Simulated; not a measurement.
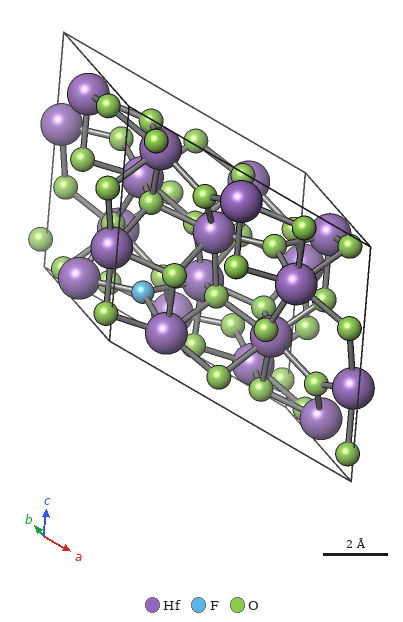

**Figure 1.** The structure (ball-and-stick view of the cell of the calculation, seen slightly off an axis). An atom can appear more than once, as a periodic image.

# Single-point calculation of Hf16O31F (charge +1) (part 1 of 2)

System: Hf16O31F (defect cell, 48 atoms in the cell, total charge +1).
Method: DFT PBE, scalar-relativistic, plane waves, PAW, spin-polarised.

The structure derives from a Materials Project entry.

What the program printed
```
Engine: dft, aarch64-unknown-linux-gnu
Pseudopotentials: kind: paw
Pseudopotential: Hf, paw, valence charge 26, recommended cutoff 420 eV (normal), Hf.paw
Pseudopotential: F, paw, valence charge 7, recommended cutoff 420 eV (normal), F.paw
Pseudopotential: O, paw, valence charge 6, recommended cutoff 420 eV (normal), O.paw
Functional definition: PBE
  parameter kappa = 0.804
  parameter beta = 0.06672455060314922
  exchange = pbe_x(kappa = kappa, mu = beta*pi^2/3)
  correlation = pbe_c(beta = beta)
Crystal: 48 atoms, lattice volume = 525.859 Å³
Basis set: ecut = 420 eV, 10293 PW (Γ), exchange–correlation on 120×120×120 points (8 copies of the dense FFT grid, shifted against one another)
Bands: 366, of which v1, the nominal top of the filled ones, is band 304 counted from 1 (303 counted from 0)
Symmetry: 1 space group operations
Space group: P1 (ITA 1), of the structure as read, at distance tolerance 8.1e-5 Å
Magnetic group: BNS 1.1 (UNI 1), of the structure as read, at distance tolerance 8.1e-5 Å
k-points: 8
Non-local potential: Hf, projectors of the file, l = 0: 3, l = 1: 2, l = 2: 2, l = 3: 3
Non-local potential: F, projectors of the file, l = 0: 2, l = 1: 2, l = 2: 1
Non-local potential: O, projectors of the file, l = 0: 2, l = 1: 2, l = 2: 1
PAW form: soft (Blöchl's): semilocal exchange-correlation on the pseudo side does not see the compensation charge
PAW one-centre angular grid: Hf, 590 points (default); XC on 64 Gauss nodes
PAW one-centre angular grid: F, 110 points (default); XC on 64 Gauss nodes
PAW one-centre angular grid: O, 110 points (default); XC on 64 Gauss nodes
Initial density: superposition of atomic densities (chi_scale 0.1, normalization cell, long waves kept (reshape's long-wave potential 0.25 eV rms))
Starting moments: Σ|m| = 0.8 μB on 4 of 48 sites
Initial wavefunctions: pseudopotential atomic-orbital guess
Functional: x = pbe(κ = 0.804, μ = 0.2195149727645171), c = pbe(β = 0.06672455060314922)
SCF iter   1: F=—  HF=-270061.976419 eV  |F-HF|=—  |Δ(HF+E_count)|=         —  Δρ=6.37e-2 (↑6.37e-2 ↓6.07e-2)  dr2=8.77e1  dr2_m=4.38e-2  M=0.000 μB ∫|m|=0.138 μB  β_m=0.30  ethr=3.10e-3  ⟨swp⟩=5.0  Hψ=17666  notcnv=0  defer=387
Mixer restart at iter 1: flushing history
preconditioner: auto → Resta (q_TF=auto, 2.795 Å⁻¹)  ε∞=5.1  [insulator: Δε(μ)=1.859 eV  Ē_g=19.100 eV  σ=0.050 eV  W_gap=1.00  n_scr=196 (ndim 8)  ℏωp=38.9 eV  f_vac=0.000  D(μ)=0.00/eV (n_scr^D=0)  ε∞_Penn≈5.1]
spin=Collinear: Resta preconditioning applied to the charge; magnetization (m = ρ↑ − ρ↓) channel mixes plain (no charge-response kernel on spin).
SCF iter   2: F=—  HF=-270049.681385 eV  |F-HF|=—  |Δ(HF+E_count)|=    1.23e1  Δρ=3.18e-2 (↑3.18e-2 ↓3.08e-2)  dr2=2.46e1  dr2_m=3.16e-2  M=0.000 μB ∫|m|=0.084 μB  β_m=0.42  ethr=3.10e-3  ⟨swp⟩=3.0  Hψ=10883  notcnv=0  defer=886
SCF iter   3: F=—  HF=-270044.003372 eV  |F-HF|=—  |Δ(HF+E_count)|=    5.68e0  Δρ=1.55e-2 (↑1.53e-2 ↓1.55e-2)  dr2=5.91e0  dr2_m=6.91e-3  M=0.000 μB ∫|m|=0.047 μB  β_m=0.59  ethr=3.10e-3  ⟨swp⟩=2.1  Hψ=8148  notcnv=0  defer=888
SCF iter   4: F=—  HF=-270043.421249 eV  |F-HF|=—  |Δ(HF+E_count)|=   5.82e-1  Δρ=4.03e-3 (↑4.00e-3 ↓4.03e-3)  dr2=2.78e-1  dr2_m=4.91e-5  M=0.000 μB ∫|m|=0.006 μB  β_m=0.80  ethr=9.72e-4  ⟨swp⟩=3.1  Hψ=11814  notcnv=0  defer=886
SCF iter   5: F=—  HF=-270043.603055 eV  |F-HF|=—  |Δ(HF+E_count)|=   1.82e-1  Δρ=2.72e-3 (↑2.72e-3 ↓2.71e-3)  dr2=1.23e-1  dr2_m=9.05e-6  M=0.000 μB ∫|m|=0.001 μB  β_m=0.64  ethr=4.58e-5  ⟨swp⟩=2.2  Hψ=11002  notcnv=0  defer=886
SCF iter   6: F=—  HF=-270043.522662 eV  |F-HF|=—  |Δ(HF+E_count)|=   8.04e-2  Δρ=6.14e-4 (↑6.14e-4 ↓6.05e-4)  dr2=7.35e-3  dr2_m=1.40e-6  M=0.000 μB ∫|m|=0.000 μB  β_m=0.72  ethr=2.03e-5  ⟨swp⟩=2.0  Hψ=11486  notcnv=0  defer=886
SCF iter   7: F=—  HF=-270043.527229 eV  |F-HF|=—  |Δ(HF+E_count)|=   4.57e-3  Δρ=3.12e-4 (↑3.11e-4 ↓3.12e-4)  dr2=1.88e-3  dr2_m=2.82e-7  M=0.000 μB ∫|m|=0.000 μB  β_m=0.79  ethr=1.21e-6  ⟨swp⟩=2.0  Hψ=10718  notcnv=0  defer=886
SCF iter   8: F=—  HF=-270043.528889 eV  |F-HF|=—  |Δ(HF+E_count)|=   1.66e-3  Δρ=2.04e-4 (↑2.03e-4 ↓2.04e-4)  dr2=6.79e-4  dr2_m=7.61e-8  M=0.000 μB ∫|m|=0.000 μB  β_m=0.74  ethr=3.09e-7  ⟨swp⟩=2.0  Hψ=10672  notcnv=0  defer=886
SCF iter   9: F=—  HF=-270043.528932 eV  |F-HF|=—  |Δ(HF+E_count)|=   4.30e-5  Δρ=5.11e-5 (↑5.11e-5 ↓5.03e-5)  dr2=4.06e-5  dr2_m=2.85e-8  M=0.000 μB ∫|m|=0.000 μB  β_m=0.78  ethr=1.12e-7  ⟨swp⟩=2.0  Hψ=10720  notcnv=0  defer=886
SCF iter  10: F=—  HF=-270043.528973 eV  |F-HF|=—  |Δ(HF+E_count)|=   4.10e-5  Δρ=3.04e-5 (↑3.00e-5 ↓3.04e-5)  dr2=1.34e-5  dr2_m=1.78e-9  M=0.000 μB ∫|m|=0.000 μB  β_m=0.70  ethr=6.68e-9  ⟨swp⟩=2.0  Hψ=10720  notcnv=0  defer=886
SCF iter  11: F=—  HF=-270043.528974 eV  |F-HF|=—  |Δ(HF+E_count)|=   6.13e-7  Δρ=1.03e-5 (↑1.03e-5 ↓1.03e-5)  dr2=2.03e-6  dr2_m=3.55e-10  M=0.000 μB ∫|m|=0.000 μB  β_m=0.71  ethr=2.20e-9  ⟨swp⟩=2.0  Hψ=10712  notcnv=0  defer=886
SCF iter  12: F=—  HF=-270043.528975 eV  |F-HF|=—  |Δ(HF+E_count)|=   1.48e-6  Δρ=4.45e-6 (↑4.45e-6 ↓4.42e-6)  dr2=3.81e-7  dr2_m=4.00e-11  M=0.000 μB ∫|m|=0.000 μB  β_m=0.77  ethr=3.33e-10  ⟨swp⟩=2.0  Hψ=10720  notcnv=0  defer=886
SCF iter  13: F=-270043.528976 eV  HF=-270043.528976 eV  |F-HF|=1.82e-8  |Δ(HF+E_count)|=   2.79e-7  Δρ=2.44e-6 (↑2.43e-6 ↓2.44e-6)  dr2=9.69e-8  dr2_m=3.90e-12  M=0.000 μB ∫|m|=0.000 μB  ethr=1.64e-11  ⟨swp⟩=10.4  Hψ=29716  notcnv=0
SCF 1 converged in 13 iterations: F = -270043.528976 eV  dr2 = 9.69e-8
  greatest PAW one-centre occupation: 0.999 electrons in one spin orbital (limit 2), on the Hf atom at site 3 (counted from 0), in its partial waves of l = 0
```

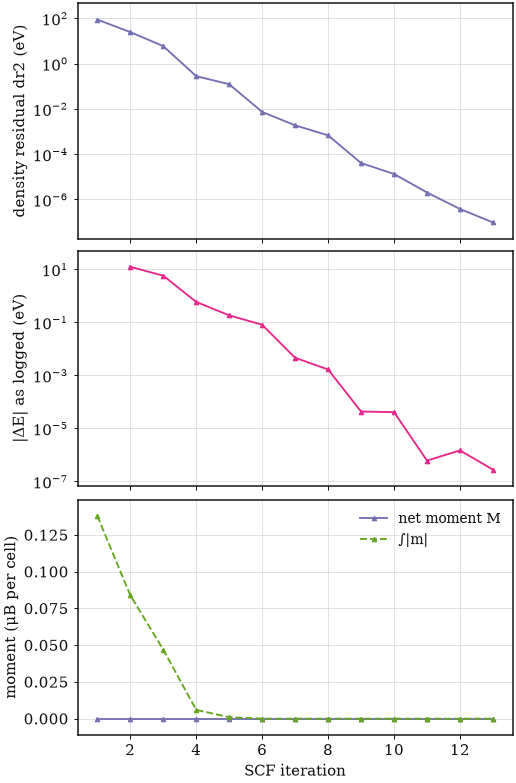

**Figure 2.** Convergence of the self-consistent field: density residual dr2, size of the energy change and magnetic moment against the SCF iteration. The residual falls at every step. The net moment stays at 0.0 μB per cell, and ∫|m| falls to zero.

```
WARN: the starting moments were not kept: the SCF closed with an absolute magnetisation of 3.4e-6 μB, where they sum to 0.8 μB in size (4 sites). That is at most 0.1 of that sum. Measured as dr2_m measures the in/out step, that magnetisation stands 4.5e-13 eV from none, at or under the dr2_threshold of 1.0e-7 eV: it is no larger than a step whose dr2_m would equal this threshold. The system may hold no moment; this SCF shows only that its start led to no more than that. To try another start: raise the starting moments (crystal.atoms[].spin, magnetization.per_species, magnetization.initial_magnetization, or on a non-collinear deck that types none of these the spinor_matrix: blocks that start its atoms; where the total moment is fixed, keep their sum and leave initial_magnetization as it is; typed ones take the place of any that the run laid by itself, positive ones on a crystal's lanthanoids without a Hubbard term where scf.initial_density.shell_occupations: [] is typed) or, if the notice of its spin-set hold's release reads "site moments contracting" or "site moments show no strong build", lengthen the hold (scf.mixing.spin_hold: { on: { confirm: 4 } }). Each may lead to a state that holds a moment. A second SCF, from the converged charge density, with the starting moments and any scf.initial_density.shell_occupations laid on it anew, would have followed, and was not run: the deck does not ask for one (magnetization.retry_lost_moments is false, the default). To let it run, set magnetization.retry_lost_moments: true and run the deck again, where that key's refused combinations let it; where memory then withholds it, that run's warning says so.
SCF converged after 13 iterations
Magnetization: 0.0000 μB (304.0000 up, 304.0000 down)
Absolute magnetization: 0.0000 μB (∫|ρ↑−ρ↓|, with the PAW one-centre terms)
Spin contamination: 0.0000 ħ² per cell (⟨S²⟩ above its minimum at these occupations)
Per-site moments (μB) at R_I (Å): [(-1.7031925786352072e-8, 0.8344853890538927), (-1.679007135012479e-8, 0.8397927202896903), (-1.1300296190475247e-8, 0.840158499326521), (-1.2222735749120464e-8, 0.8426691445159123), (-1.6340485811105385e-8, 0.8443714694121465), (-1.6007838574672208e-8, 0.8348281826224396), (-1.1305044018513958e-8, 0.8401249340174346), (-1.1393270760244072e-8, 0.8383096602722342), (-7.992404023687815e-9, 0.864755874879332), (-1.4466396683293793e-8, 0.8329740243879644), (-1.5122015886305292e-8, 0.8379578333291828), (-1.3859842173652915e-8, 0.833664894742507), (-2.188282621377798e-8, 0.8355036198974474), (-2.1882007681005707e-8, 0.8328113494338519), (-1.7170365735373965e-8, 0.8397137967258267), (-1.7105502601111944e-8, 0.8384170154847042), (-1.0281043080978559e-7, 0.882748756951244), (1.3343246364629835e-8, 0.8329740243879644), (6.29861932349177e-9, 0.8379578333291828), (8.968865569561871e-10, 0.833664894742507), (7.791716660519444e-8, 0.8384170154847042), (9.220143130798229e-8, 0.8397137967258267), (5.8795872817204735e-9, 0.8328113494338519), (3.0713653950007467e-9, 0.8355036198974474), (5.486779521046048e-8, 0.8735067020319247), (6.62001796697877e-8, 0.871700820858437), (1.1030443699970521e-9, 0.8770402542614513), (6.958849105974746e-8, 0.8633929857550978), (7.919639234844148e-8, 0.8681868697225206), (8.043525706369508e-8, 0.8422642940477737), (7.605895596617728e-9, 0.8681411354704248), (6.279262635336682e-8, 0.8728420585750079), (6.189972278558608e-8, 0.8727765760754057), (6.663382722593649e-8, 0.8683050888905784), (6.198217057404302e-8, 0.864755874879332), (6.669164467149334e-9, 0.8718883916160138), (1.2184192995624903e-7, 0.8805748640462676), (4.987004640226864e-9, 0.8741580648786456), (5.469171149774544e-8, 0.8820829764550305), (5.884355692052698e-9, 0.8700226694439452), (6.4748897870692965e-9, 0.840158499326521), (8.78807028975261e-8, 0.8426691445159123), (1.0877024440329356e-7, 0.8344853890538927), (3.4635042232359137e-9, 0.8397927202896903), (7.656755311802335e-8, 0.8443714694121465), (1.0282623596212702e-7, 0.8348281826224396), (2.1652640952860504e-9, 0.8401249340174346), (9.31594813880954e-9, 0.8383096602722342)]
Free energy (F): -270043.528976 eV
Harris-Foulkes:  -270043.528976 eV  (|F-HF|=1.82e-8)
Internal energy: -270043.528976 eV  (E = F + TS)
E sigma→0 (E₀):  -270043.528976 eV
Fermi energy:    17.436749 eV
--- Per-component energies (eV) ---
  E_band       = 678.502808
  E_kinetic    = 12396.654108
  E_local      = -93561.824444  (includes V_loc(G=0)·N_el)
  E_nonlocal   = -18324.036302
  E_hartree    = 42915.462436
  E_xc         = -7169.358042
  E_vxc        = -7283.900038  (∫ρ·V_xc dr)
  E_paw        = -115940.665345  (= ΣΔE_a)
  E_vpaw       = 21620.603227  (= ΣTr[D̂ρ^β])
  E_aug_tail   = 0.078728  (compensation charges beyond the density's cutoff)
  E_ewald      = -90359.840114
  E_smearing   = -0.000000  (= −TS)
  E_closure    = -0.000000  (closes the sum)
  E_deformation_potential = 24.560706  (in the stress; not in F)
  Σ components = -270043.528976   (vs F -270043.528976, Δ=0.00e0)
--- Forces (eV/Å), atoms counted from 1 ---
  atom   1  Hf    -0.05868229    -0.09629435     0.08505979
  atom   2  Hf     0.05521634    -0.16033060     0.04368507
  atom   3  Hf    -0.06776188    -0.12280932     0.07042070
  atom   4  Hf     0.03879223    -0.04666623     0.02443352
  atom   5  Hf     0.02114902    -0.07520670     0.05224092
  atom   6  Hf    -0.02915245    -0.10928315     0.04729651
  atom   7  Hf     0.02657839    -0.10953570    -0.00008664
  atom   8  Hf    -0.01138192    -0.11163712     0.11602250
  atom   9  Hf    -0.06402940     0.13735306     0.08497130
  atom  10  Hf    -0.04288407     0.06219284     0.03143600
  atom  11  Hf    -0.03816541     0.07087040     0.04683346
  atom  12  Hf    -0.03167639     0.05556166     0.06457647
  atom  13  Hf     0.04715361     0.07244588     0.02030702
  atom  14  Hf     0.04708723     0.07026182     0.11012953
  atom  15  Hf     0.03252888     0.11516348     0.08456676
  atom  16  Hf     0.03814853     0.08127848     0.06659520
  atom  17  F     -0.00114118     0.01327609    -0.06544307
  atom  18  O     -0.03872146     0.05681156    -0.01371069
  atom  19  O     -0.04500551     0.07847151    -0.02760604
  atom  20  O     -0.03719011     0.02323598    -0.02123491
  atom  21  O      0.05433222     0.04663528    -0.04289047
  atom  22  O      0.00350143     0.05268026     0.01156100
  atom  23  O      0.04720093     0.06309966    -0.04835959
  atom  24  O      0.02584801     0.05258550    -0.04347726
  atom  25  O     -0.01898317     0.08638808    -0.01547790
  atom  26  O     -0.06299373     0.18845346    -0.07961060
  atom  27  O     -0.03079101     0.07452456    -0.03782426
  atom  28  O     -0.06120934     0.15337550    -0.02271472
  atom  29  O     -0.01012019     0.16591299     0.02817438
  atom  30  O      0.07756719     0.06761404    -0.02628607
  atom  31  O      0.01696011     0.10967068    -0.02637673
  atom  32  O      0.04702518     0.09440593    -0.02612718
  atom  33  O      0.06109196    -0.10687593    -0.01959988
  atom  34  O      0.03856717    -0.05831028    -0.03939472
  atom  35  O      0.11513820    -0.11250374     0.00119918
  atom  36  O      0.02564390    -0.08531070    -0.04189088
  atom  37  O     -0.00906635    -0.02852407    -0.06738258
  atom  38  O     -0.05229481    -0.08272902    -0.02637961
  atom  39  O      0.00792213    -0.10538341    -0.06538797
  atom  40  O     -0.07971111    -0.08651139    -0.00690625
  atom  41  O     -0.00112192    -0.03777522    -0.00748213
  atom  42  O     -0.08814050    -0.11757166    -0.03480089
  atom  43  O     -0.02839232    -0.02979769    -0.03517246
  atom  44  O     -0.03139232    -0.05694260    -0.01588172
  atom  45  O      0.02415778    -0.07718083     0.00340359
  atom  46  O      0.04271863    -0.06534362    -0.05011457
  atom  47  O      0.00632305    -0.05295203    -0.02032747
  atom  48  O      0.03945693    -0.05669242    -0.06531336
  max |Σ_I F_I| component: 3.48e-4 eV/Å
--- Band table (eV; the first three rows and the last of 16) ---
  k-point 0 ↑: bands = ["-45.3219", "-45.2099", "-45.1423", "-45.0949", "-45.0580", "-45.0533", "-45.0488", "-45.0395", "-45.0334", "-45.0285", ... 156 levels left out ..., "5.1150", "5.1159", "5.1167", "5.1191", "5.1199", "5.1205", "5.1212", "5.1216", "5.1238", "5.1246", "5.1255", "5.1261", "5.1282", "5.1291", "5.1313", "5.1322", "5.1339", "5.1348", "5.1360", "5.1368", "5.1391", "5.1397", "5.1408", "5.1441", "5.1455", "5.1466", "5.1484", "5.1500", "5.1503",
      "5.1523", "5.1558", "5.1587", "5.1620", "5.1649", "5.1662", "5.1709", "5.1716", "5.1779", "5.1798", "5.1804", "5.1815", "5.2312", "9.1992", "9.4449", "9.5954", "9.7988", "10.0449", "10.1490", "10.3206", "10.3493", "10.4176", "10.5000", "10.6068", "10.6733", "10.6929", "10.7153", "10.8009", "10.8324", "10.8673", "10.8863", "10.8984", "11.0776", "11.1140", "11.1932", "11.2643", "11.3131", "11.4011", "11.4647", "11.4934",
      "11.5272", "11.6043", "11.6827", "11.7590", "11.8784", "11.9115", "11.9235", "11.9762", "12.0032", "12.0296", "12.0412", "12.0772", "12.1624", "12.1729", "12.2081", "12.2874", "12.3875", "12.4782", "12.5175", "12.5546", "12.6077", "12.6926", "12.7441", "12.8296", "12.8829", "12.9518", "12.9879", "13.0363", "13.0514", "13.0742", "13.1444", "13.1746", "13.1977", "13.2882", "13.3104", "13.3632", "13.5561", "13.6370", "13.6497", "13.6916",
      "13.7087", "13.7332", "13.7653", "13.8117", "13.8199", "13.8475", "13.8889", "13.9230", "13.9611", "14.0703", "14.0742", "14.1795", "14.2011", "14.2576", "14.2742", "14.3188", "14.5284", "14.5653", "14.5815", "14.5853", "14.5995", "14.6777", "14.7118", "14.7702", "14.8078", "14.9420", "15.0381", "15.1201", "15.2462", "19.7609", "19.8397", "19.8630", "19.8750", "20.1451", "20.2281", "20.2688", "20.3476", "20.4165", "20.4481", "20.4680",
      "20.5074", "20.5172", "20.5290", "20.6244", "20.9264", "20.9462", "21.0216", "21.0735", "21.1661", "21.2313", "21.3002", "21.3408", "21.3771", "21.4498", "21.4859", "21.5068", "21.5589", "21.6217", "21.6547", "21.7048", "21.7416", "21.7840", "22.0319", "22.0759", "22.1456", "22.1676", "22.2434", "22.3301", "22.4561", "22.4809", "22.5203", "22.6490", "22.7416", "22.7738", "22.8423", "22.9250", "22.9807", "23.1109", "23.2351", "23.3359",
      "23.4999", "23.6869", "23.7101", "23.7263", "23.7508", "23.7631", "23.7676", "23.8020", "23.8598", "24.1887", "24.2320"]
```

The run behind this (48 atoms in its input) took 5 min (wall time) on 4 threads of Arm Neoverse V1, with a peak memory of 4.8 GiB. Command: `dft run input.yaml --threads 4 --pin off --max-ram 10240MiB --backend cpu --events-out ev --progress --plain --runs-dir out`. The host was shared, so the time is rough. The program was a development build.
